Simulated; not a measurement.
**C3H3ClMgO2: a spread of methods and bases**

How do the results and run time of C3H3ClMgO2 respond when the settings are drawn wide?

Computed with an electronic-structure code, Gaussian basis. Level: the settings change from run to run.

## (1) The geometry

An earlier PBE0-D4 in a triple-zeta def2 set relaxation fixed the geometry.

SMILES `[Cl][Mg-]1[O]C=CC=[O+]1`, 10 atoms, charge 0, spin multiplicity 1.

Atoms are counted from 1 here; the program's logs count them from 0.

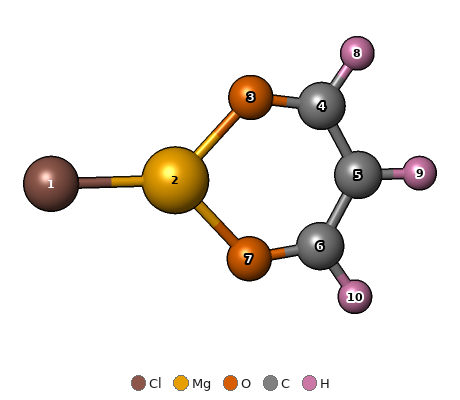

The geometry (chlorine brown, magnesium amber, oxygen orange, carbon grey, hydrogen pink); atoms are numbered from 1 in the order of the file.

## (2) CAM-B3LYP/6-31G*

Set apart from the defaults: coordinates scaled by 1.25, finite nuclei, a point charge of 1.00 e beside it, relativity set to none.

in.yaml reads:

```yaml
crystal:
  periodic: [false, false, false]
  atoms:
    - {symbol: Cl, position_ang: [2.009295, -4.686040, -0.941230]}
    - {symbol: Mg, position_ang: [0.952533, -2.210964, -0.442460]}
    - {symbol: O, position_ang: [-1.028651, -1.468302, 0.722789]}
    - {symbol: C, position_ang: [-1.456722, 0.041700, 0.893217]}
    - {symbol: C, position_ang: [-0.606853, 1.437974, 0.290546]}
    - {symbol: C, position_ang: [0.880628, 1.342813, -0.611356]}
    - {symbol: O, position_ang: [1.659910, 0.028313, -1.007854]}
    - {symbol: H, position_ang: [-2.618139, 0.265150, 1.588595]}
    - {symbol: H, position_ang: [-1.129454, 2.660477, 0.535885]}
    - {symbol: H, position_ang: [1.441325, 2.524881, -1.024505]}
basis:
  gaussian: {orbitals: "6-31G*", nuclear_model: gaussian, point_charges: [{charge: 1.00, position_ang: [6.393, 0.936, -0.532]}]}
hamiltonian: {xc: {name: CAM-B3LYP}, pseudopotentials: {relativity: none}}
```

Run with:

```
dft run in.yaml --threads 4 --pin off --events-out ev --progress --plain --max-ram 11315MiB
```

The program printed:

```text
Functional definition: CAM-B3LYP
  name "CAM-B3LYP"
  cite "Yanai, Tew & Handy, Chem. Phys. Lett. 393, 51 (2004) doi:10.1016/j.cplett.2004.06.011"
  cite "Iikura, Tsuneda, Yanai & Hirao, J. Chem. Phys. 115, 3540 (2001) doi:10.1063/1.1383587"
  cite "Becke, Phys. Rev. A 38, 3098 (1988) doi:10.1103/PhysRevA.38.3098"
  cite "Lee, Yang & Parr, Phys. Rev. B 37, 785 (1988) doi:10.1103/PhysRevB.37.785"
  cite "Vosko, Wilk & Nusair, Can. J. Phys. 58, 1200 (1980) doi:10.1139/p80-159"
  parameter alpha = 0.19
  parameter beta = 0.46
  parameter omega = 0.33/bohr
  parameter ac = 0.81
  # Exact exchange under (alpha + beta erf(omega r))/r, Becke's under what is left of 1/r.
  exchange = (1 - alpha - beta)*b88_x + beta*b88_x_sr(omega) + alpha*exact_x + beta*exact_x_lr(omega)
  correlation = (1 - ac)*vwn5_c + ac*lyp_c
1091 factors; integrals over basis functions are off by at most 9.5e-4 eV
355 factors; integrals over basis functions are off by at most 3.5e-5 eV
mean field evaluation 1: about -25198.5483 eV, gradient 7.1e1 eV
mean field evaluation 2: about -25142.7480 eV, gradient 1.8e2 eV
mean field evaluation 4: about -25208.9182 eV, gradient 1.0e1 eV
mean field evaluation 8: about -25209.2858 eV, gradient 9.6e-1 eV
mean field evaluation 16: about -25209.2888 eV, gradient 2.8e-3 eV
mean field -25209.28883075 eV, -926.4242770603 hartree, gradient 6.0e-5 eV, S^2 0.000000; 0 other end points of the search recorded, 0 dependent functions left out
reference -25209.28898214 eV, -926.4242826240 hartree; 33, 33 occupied and 86, 86 virtual orbitals, 1091 factors
Total energy: -25209.28898214 eV, -926.4242826240 hartree
```

Run time: 2.2 s. Hardware: 4 threads of Arm Neoverse V1, shared host; peak memory 0.3 GiB.

## (3) LC-wPBE/def2-SVPD

This run has high accuracy, the search for lower states set to light.

in.yaml reads:

```yaml
crystal:
  periodic: [false, false, false]
  atoms:
    - {symbol: Cl, position_ang: [1.607436, -3.748832, -0.752984]}
    - {symbol: Mg, position_ang: [0.762027, -1.768771, -0.353968]}
    - {symbol: O, position_ang: [-0.822921, -1.174642, 0.578231]}
    - {symbol: C, position_ang: [-1.165377, 0.033360, 0.714574]}
    - {symbol: C, position_ang: [-0.485482, 1.150379, 0.232437]}
    - {symbol: C, position_ang: [0.704502, 1.074250, -0.489085]}
    - {symbol: O, position_ang: [1.327928, 0.022651, -0.806283]}
    - {symbol: H, position_ang: [-2.094511, 0.212120, 1.270876]}
    - {symbol: H, position_ang: [-0.903563, 2.128382, 0.428708]}
    - {symbol: H, position_ang: [1.153060, 2.019905, -0.819604]}
basis:
  gaussian: {orbitals: def2-SVPD}
hamiltonian: {xc: {name: LC-wPBE}}
accuracy: high
scf: {lower_state_search: light}
output: {forces: true}
```

The command is unchanged.

The program printed:

```text
Functional definition: LC-wPBE
  name "LC-wPBE"
  cite "Vydrov & Scuseria, J. Chem. Phys. 125, 234109 (2006) doi:10.1063/1.2409292"
  cite "Heyd & Scuseria, J. Chem. Phys. 120, 7274 (2004) doi:10.1063/1.1668634"
  cite "Ernzerhof & Perdew, J. Chem. Phys. 109, 3313 (1998) doi:10.1063/1.476928"
  cite "Perdew, Burke & Ernzerhof, Phys. Rev. Lett. 77, 3865 (1996) doi:10.1103/PhysRevLett.77.3865"
  parent pbe
  parameter omega = 0.4/bohr
  exchange = pbe_x_sr(omega) + exact_x_lr(omega)
  correlation = pbe_c
3481 factors; integrals over basis functions are off by at most 3.7e-9 eV
1004 factors; integrals over basis functions are off by at most 1.9e-9 eV
mean field evaluation 1: about -25198.2822 eV, gradient 5.7e1 eV
mean field evaluation 2: about -25197.6849 eV, gradient 6.4e1 eV
mean field evaluation 4: about -25204.4191 eV, gradient 2.1e0 eV
mean field evaluation 8: about -25204.4353 eV, gradient 1.4e-1 eV
mean field evaluation 16: about -25204.4354 eV, gradient 1.0e-4 eV
mean field -25204.43535965 eV, -926.2459152871 hartree, gradient 1.8e-8 eV, S^2 0.000000; 0 other end points of the search recorded, 0 dependent functions left out
the calculation of the forces begins
reference -25204.43535965 eV, -926.2459152872 hartree; 33, 33 occupied and 145, 145 virtual orbitals, 3481 factors
Total energy: -25204.43535965 eV, -926.2459152872 hartree
Atom 0 at     1.607436    -3.748832    -0.752984 Å, force     0.142308    -0.333081    -0.066957 eV/Å
Atom 1 at     0.762027    -1.768771    -0.353968 Å, force    -0.019448     0.045430     0.009142 eV/Å
Atom 2 at    -0.822921    -1.174642     0.578231 Å, force    -0.031984     0.109123     0.012939 eV/Å
Atom 3 at    -1.165377     0.033360     0.714574 Å, force     0.061472    -0.171281    -0.027289 eV/Å
Atom 4 at    -0.485482     1.150379     0.232437 Å, force     0.019822    -0.046178    -0.009317 eV/Å
Atom 5 at     0.704502     1.074250    -0.489085 Å, force     0.080373    -0.160854    -0.039321 eV/Å
Atom 6 at     1.327928     0.022651    -0.806283 Å, force    -0.055718     0.095982     0.028170 eV/Å
Atom 7 at    -2.094511     0.212120     1.270876 Å, force    -0.181631     0.035250     0.108807 eV/Å
Atom 8 at    -0.903563     2.128382     0.428708 Å, force    -0.102699     0.240413     0.048316 eV/Å
Atom 9 at     1.153060     2.019905    -0.819604 Å, force     0.087506     0.185196    -0.064491 eV/Å
Dipole moment:    -0.480445     1.124948     0.226473 e Å
```

Run time: 14 s. Hardware: 4 threads of Arm Neoverse V1, shared host; peak memory 1.1 GiB.

Largest force 0.368 eV/Å, dipole 5.98 D.

## (4) rPW86-PBE/6-31++G**

Changes to in.yaml since step 3:

```diff
@@ -14,6 +14,3 @@
 basis:
-  gaussian: {orbitals: def2-SVPD}
-hamiltonian: {xc: {name: LC-wPBE}}
-accuracy: high
-scf: {lower_state_search: light}
-output: {forces: true}
+  gaussian: {orbitals: "6-31++G**"}
+hamiltonian: {xc: {name: rPW86-PBE}}
```

The command is unchanged.

The program printed:

```text
Functional definition: rPW86-PBE
  name "rPW86-PBE"
  cite "Murray, Lee & Langreth, J. Chem. Theory Comput. 5, 2754 (2009) doi:10.1021/ct900365q"
  cite "Perdew, Burke & Ernzerhof, Phys. Rev. Lett. 77, 3865 (1996) doi:10.1103/PhysRevLett.77.3865"
  parent pbe
  exchange = rpw86_x
  correlation = pbe_c
1528 factors; their error is unknown
mean field evaluation 1: about -25242.1182 eV, gradient 7.9e1 eV
mean field evaluation 2: about -25211.6703 eV, gradient 1.4e2 eV
mean field evaluation 4: about -25255.4491 eV, gradient 1.7e1 eV
mean field evaluation 8: about -25256.0873 eV, gradient 2.5e-1 eV
mean field evaluation 16: about -25256.0051 eV, gradient 4.8e-4 eV
mean field -25256.00505400 eV, -928.1410665996 hartree, gradient 5.4e-5 eV, S^2 0.000000; 0 other end points of the search recorded, 0 dependent functions left out
reference -25256.00524873 eV, -928.1410737556 hartree; 33, 33 occupied and 126, 126 virtual orbitals, 1528 factors
Total energy: -25256.00524873 eV, -928.1410737556 hartree
```

It took 6.5 s on 4 threads of Arm Neoverse V1, shared host; peak memory 0.3 GiB.

## (5) SVWN5/6-31G

Options: unrestricted orbitals, atoms shaken by 0.08 Å, finite nuclei, the search for lower states set to full.

in.yaml reads:

```yaml
crystal:
  periodic: [false, false, false]
  atoms:
    - {symbol: Cl, position_ang: [1.585451, -3.781372, -0.779380]}
    - {symbol: Mg, position_ang: [0.801729, -1.786574, -0.366680]}
    - {symbol: O, position_ang: [-1.005135, -1.146030, 0.492937]}
    - {symbol: C, position_ang: [-1.083226, 0.082478, 0.614089]}
    - {symbol: C, position_ang: [-0.621707, 1.110041, 0.129509]}
    - {symbol: C, position_ang: [0.722885, 1.110741, -0.426189]}
    - {symbol: O, position_ang: [1.296830, 0.045258, -0.712301]}
    - {symbol: H, position_ang: [-2.003991, 0.243541, 1.306268]}
    - {symbol: H, position_ang: [-0.926738, 2.097231, 0.455089]}
    - {symbol: H, position_ang: [1.069792, 2.011741, -0.849930]}
basis:
  gaussian: {orbitals: 6-31G, nuclear_model: gaussian}
magnetization: {spin_polarized: true, initial_magnetization: 0}
hamiltonian: {xc: {name: SVWN5}}
scf: {lower_state_search: full}
```

Same command.

The program printed:

```text
Functional definition: SVWN5
  name "SVWN5"
  cite "Dirac, Proc. Camb. Phil. Soc. 26, 376 (1930) doi:10.1017/S0305004100016108"
  cite "Slater, Phys. Rev. 81, 385 (1951) doi:10.1103/PhysRev.81.385"
  cite "Vosko, Wilk & Nusair, Can. J. Phys. 58, 1200 (1980) doi:10.1139/p80-159"
  exchange = slater_x
  correlation = vwn5_c
903 factors; integrals over basis functions are off by at most 2.2e-4 eV
mean field evaluation 1: about -25085.0676 eV, gradient 4.8e1 eV
mean field evaluation 2: about -25085.0416 eV, gradient 4.8e1 eV
mean field evaluation 4: about -25089.5811 eV, gradient 3.5e1 eV
mean field evaluation 8: about -25095.6354 eV, gradient 6.8e-1 eV
mean field evaluation 16: about -25095.6330 eV, gradient 4.2e-4 eV
mean field evaluation 32: about -25079.5637 eV, gradient 3.7e1 eV
mean field -25095.63297605 eV, -922.2475014388 hartree, gradient 3.4e-5 eV, S^2 0.000000; 0 other end points of the search recorded, 0 dependent functions left out
reference -25095.63302395 eV, -922.2475031992 hartree; 33, 33 occupied and 44, 44 virtual orbitals, 903 factors
Total energy: -25095.63302395 eV, -922.2475031992 hartree
```

Wall time 1.2 s (4 threads of Arm Neoverse V1, shared host).

⟨S²⟩ 0.000.

## (6) rPW86-PBE/aug-cc-pVTZ

Options: unrestricted orbitals, atoms shaken by 0.08 Å, a point charge of 0.50 e beside it, D3(BJ) dispersion, the search for lower states set to light.

in.yaml reads:

```yaml
crystal:
  periodic: [false, false, false]
  atoms:
    - {symbol: Cl, position_ang: [1.619958, -3.731162, -0.657640]}
    - {symbol: Mg, position_ang: [0.717851, -1.642370, -0.428470]}
    - {symbol: O, position_ang: [-0.911560, -1.023040, 0.587781]}
    - {symbol: C, position_ang: [-1.135139, -0.070449, 0.613790]}
    - {symbol: C, position_ang: [-0.397501, 1.053209, 0.402430]}
    - {symbol: C, position_ang: [0.748146, 1.033549, -0.443298]}
    - {symbol: O, position_ang: [1.347239, -0.039410, -0.799270]}
    - {symbol: H, position_ang: [-2.037794, 0.270033, 1.268370]}
    - {symbol: H, position_ang: [-0.797897, 2.312324, 0.278405]}
    - {symbol: H, position_ang: [1.192492, 2.036373, -0.809089]}
basis:
  gaussian: {orbitals: aug-cc-pVTZ, point_charges: [{charge: 0.50, position_ang: [6.294, -0.175, 0.890]}]}
magnetization: {spin_polarized: true, initial_magnetization: 0}
hamiltonian: {xc: {name: rPW86-PBE}, dispersion: d3bj}
scf: {lower_state_search: light}
```

Launched as before.

The program printed:

```text
Functional definition: rPW86-PBE
  name "rPW86-PBE"
  cite "Murray, Lee & Langreth, J. Chem. Theory Comput. 5, 2754 (2009) doi:10.1021/ct900365q"
  cite "Perdew, Burke & Ernzerhof, Phys. Rev. Lett. 77, 3865 (1996) doi:10.1103/PhysRevLett.77.3865"
  parent pbe
  exchange = rpw86_x
  correlation = pbe_c
1913 factors; their error is unknown
mean field evaluation 1: about -25234.6943 eV, gradient 7.0e1 eV
mean field evaluation 2: about -25140.5313 eV, gradient 1.4e2 eV
mean field evaluation 4: about -25251.3837 eV, gradient 2.2e1 eV
mean field evaluation 8: about -25253.5993 eV, gradient 3.2e-1 eV
mean field evaluation 16: about -25253.5206 eV, gradient 4.4e-3 eV
mean field -25253.52054888 eV, -928.0497627203 hartree, gradient 8.0e-6 eV, S^2 0.000000; 0 other end points of the search recorded, 0 dependent functions left out
reference -25253.52071599 eV, -928.0497688615 hartree; 33, 33 occupied and 366, 366 virtual orbitals, 1913 factors
Total energy: -25253.77031485 eV, -928.0589414505 hartree
```

Wall time 40 s (4 threads of Arm Neoverse V1, shared host); peak memory 1.2 GiB.

⟨S²⟩ 0.000.

(Continued in part 2 of 2.)
